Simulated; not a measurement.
# GdCuSi: exchange against strain, a fit and a prediction

One exchange coupling of GdCuSi was computed for several values of isotropic strain. Fit a simple law to all rows but one, and predict the row left out.

Program: an electronic-structure code. Level of theory: PBEsol with U = 6 eV on Gd f; plane-wave spin-polarised DFT, collinear, default PAW files, exchange couplings from one run's states. Results are calculated unless marked as measured.

## Step 1: Set-up

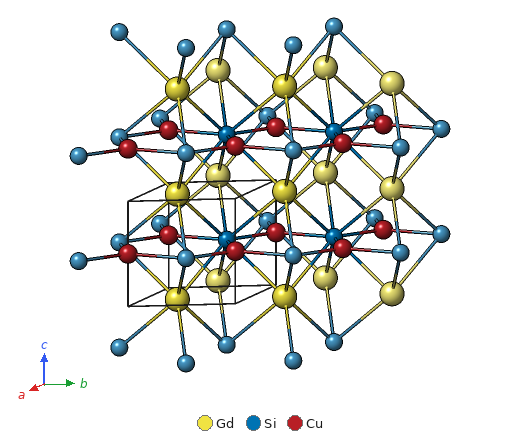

Start, viewed slightly off an axis; gadolinium yellow, silicon blue, copper red. 1×2×2 cells are drawn. Some periodic images of atoms are drawn too.

As a file:

```cif
data_structure
_symmetry_space_group_name_H-M 'P 1'
_symmetry_Int_Tables_number 1
_cell_length_a 4.0846
_cell_length_b 4.0846
_cell_length_c 4.0333
_cell_angle_alpha 90.000
_cell_angle_beta 90.000
_cell_angle_gamma 120.000
_cell_volume 58.28
loop_
_atom_site_label
_atom_site_type_symbol
_atom_site_fract_x
_atom_site_fract_y
_atom_site_fract_z
_atom_site_occupancy
Gd1 Gd 0.66667 0.33333 0.00000 1
Si2 Si 0.33333 0.66667 0.50000 1
Cu3 Cu 0.00000 0.00000 0.50000 1
```

## Step 2: The reference run

Input file input.yaml:

```yaml
crystal:
  lattice:
    - [4.0846135768, 0.0, 0.0]
    - [-2.0423067884, 3.5373791222, 0.0]
    - [0.0, 0.0, 4.033322]
  atoms:
    - { symbol: Gd, position: [0.66666667, 0.33333333, 0.0], spin: 7.1 }
    - { symbol: Si, position: [0.33333333, 0.66666667, 0.5] }
    - { symbol: Cu, position: [0.0, 0.0, 0.5] }
magnetization:
  spin_polarized: true
kpoints:
  mp_grid: { grid: [12, 12, 10] }
  band_path:
    path:
      - [0.0, 0.0, 0.0]
      - [0.5, 0.0, 0.0]
      - [0.3333333333, 0.3333333333, 0.0]
      - [0.0, 0.0, 0.0]
      - [0.0, 0.0, 0.5]
      - [0.5, 0.0, 0.5]
      - [0.3333333333, 0.3333333333, 0.5]
    npoints: 11
hamiltonian:
  xc: pbesol
  hubbard:
    sites: [{ species: Gd, l: f, u_eff: 6.0 }]
    projectors: ortho-atomic
scf:
  occupations: { method: fermi_dirac, width: 0.1 }
  lower_state_search: "off"
output:
  write_bands: true
  eigenstates:
    nscf_kmesh: { grid: [12, 12, 10] }
    top_band: c63
    exchange_couplings: { magnetic: [{ species: Gd }] }
checkpoint:
  read: ground.run
```

Command:

```
> dft run input.yaml --threads 4 --pin off --max-ram 8192MiB --backend cpu --events-out ev --progress --plain --runs-dir out
```

Numbers of over 12 decimals in the logs are rounded to 6 here.

Output:

```text
[...]
k-point 1 ↑: bands = [... 17 lower, 8.5046, 8.7855, 9.2936, 9.2936, 11.6500, 12.2063, 12.2063, 13.2070, ... 4 higher]
  k-point 2 ↑: bands = [... 17 lower, 8.4736, 8.7400, 9.2612, 9.2612, 10.7140, 12.4735, 12.4735, 13.8615, ... 4 higher]
  k-point 113 ↓: bands = [... 17 lower, 12.7416, 15.6193, 15.7055, 15.7730, 15.7948, 15.8170, 15.8226, 15.8423, ... 4 higher]
Occupation matrices written to <dir>
[key lines of the parts left out:]
SCF converged after 2 iterations
Magnetization: 7.4324 μB (24.2162 up, 16.7838 down)
Free energy (F): -16440.049696 eV
Fermi energy:    12.412478 eV
```

The job ended after 5.2 min (4 threads of Arm Neoverse V2, shared host; peak memory 2.9 GiB; 21 min of CPU time).

The state is ferromagnetic, the couplings are taken by the formula for constrained moments, and E = −Σ J_ij e_i·e_j over ordered pairs of unit vectors. The series follows the Gd–Gd pairs at 4.03 Å that are the strongest in this run. The other runs scale the cell and the atoms with it by 1 + ε, without relaxing, and converge the same order anew.

## Step 3: The series

| strain ε (%) | J (meV) | mean-field temperature (K) | largest moment (μB) | cheapest rotation on the mesh | gap |
| --- | --- | --- | --- | --- | --- |
| -4 | 1.244 | 143 | 7.13 | not negative | none |
| -2 | ? | ? | ? | ? | ? |
| 0 | 1.087 | 111 | 7.15 | not negative | none |
| +2 | 1.031 | 99.6 | 7.16 | not negative | none |
| +4 | 0.9868 | 91.1 | 7.17 | not negative | none |

The cheapest rotation is the lowest energy of a small turn of the moments; a negative one marks a state that is not the lowest by its couplings. Wanted: J at strain ε = -2 %.

## Step 4: The fit

J is a net of several terms, and no law is assured; as a first guess try a power of the distance, |J| ∝ d^(−n), a straight line of ln|J| against ln(1 + ε): ln|J| = a + b ln(1 + ε), with n = −b.

| x = ln(1 + ε) | y = ln\|J\| | x − x̄ | y − ȳ | fit |
| --- | --- | --- | --- | --- |
| -0.04082 | 0.2183 | -0.0454 | 0.139 | 0.2125 |
| 0 | 0.08342 | -0.00455 | 0.00367 | 0.09306 |
| 0.01980 | 0.03053 | 0.0153 | -0.0492 | 0.03513 |
| 0.03922 | -0.01329 | 0.0347 | -0.0930 | -0.02169 |

With x̄ = 0.004550 and ȳ = 0.07975, least squares gives b = Σ(x − x̄)(y − ȳ)/Σ(x − x̄)² = -2.926 and a = ȳ − b x̄ = 0.09306. At x = -0.02020 the line gives y = 0.1522, so J = 1.16 meV.

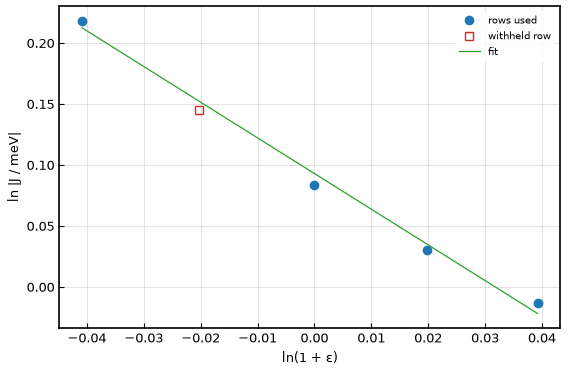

The straight-line fit, with the withheld run beside it.

## Step 5: Outcome

```json
{
 "J predicted by the fit": "1.16 meV",
 "J of the withheld run": "1.16 meV",
 "mean-field temperature of the withheld run": "125 K",
 "largest moment of the withheld run": "7.14 μB",
 "its cheapest rotation and gap": "not negative, none"
}
```

In words: The fit predicts 1.16 meV, and the withheld run gave 1.16 meV: a miss of under 1 %. The line holds the rows used within 1 % of J. The mean exponent is n = 2.9; between neighbouring rows it runs from 2.3 to 3.3.

What this leaves open: Computed site moments are counted inside spheres whose size follows the cell. Atoms were strained with the cell and not relaxed. Couplings of f moments are uncertain: rigid ones can be several times the constrained ones, and both can miss. Temperatures are mean-field values for classical spins, which lie above the model's own transition. Against total energies, these couplings put the other orders at 15 meV («antiferro q=(0,1/2,0) +−», self-consistent 17), 16 meV («antiferro q=(0,1/2,1/2) +−», self-consistent 18) and 19 meV («antiferro q=(0,0,1/2) +−», self-consistent 21) a magnetic atom above «ferro +» (free energies at a smearing of 0.1 eV; pairs out to 11.5 Å, the last 1 Å of which moves the sums by up to 1.1 meV; q in fractions of the reciprocal vectors of the smallest cell). The cell is a computed entry of a database, at its computed volume; whether it is the phase that this substance takes at low temperature was not checked, so the results belong to this structure alone. The program's own search for lower states was off in the run that this rests on. The 4f shell is half filled, so it carries no orbital moment to first order.

[Logs and program files are shortened in this print: banners, set-up blocks, solver, clock and traceback lines can be left out without a mark of their own.]

[Logs are printed without paths, hosts, clocks, repeated set-up lines and the standing remarks that a program may print on its own settings, such as how far it seeks lower states.]

[Hosts, paths, dates, database ids (printed as entryN), source tags and the programs' standing remarks are cut or masked in the printed files.]

[Where a cell is said to come from a database of computed structures, the database is the Materials Project.]
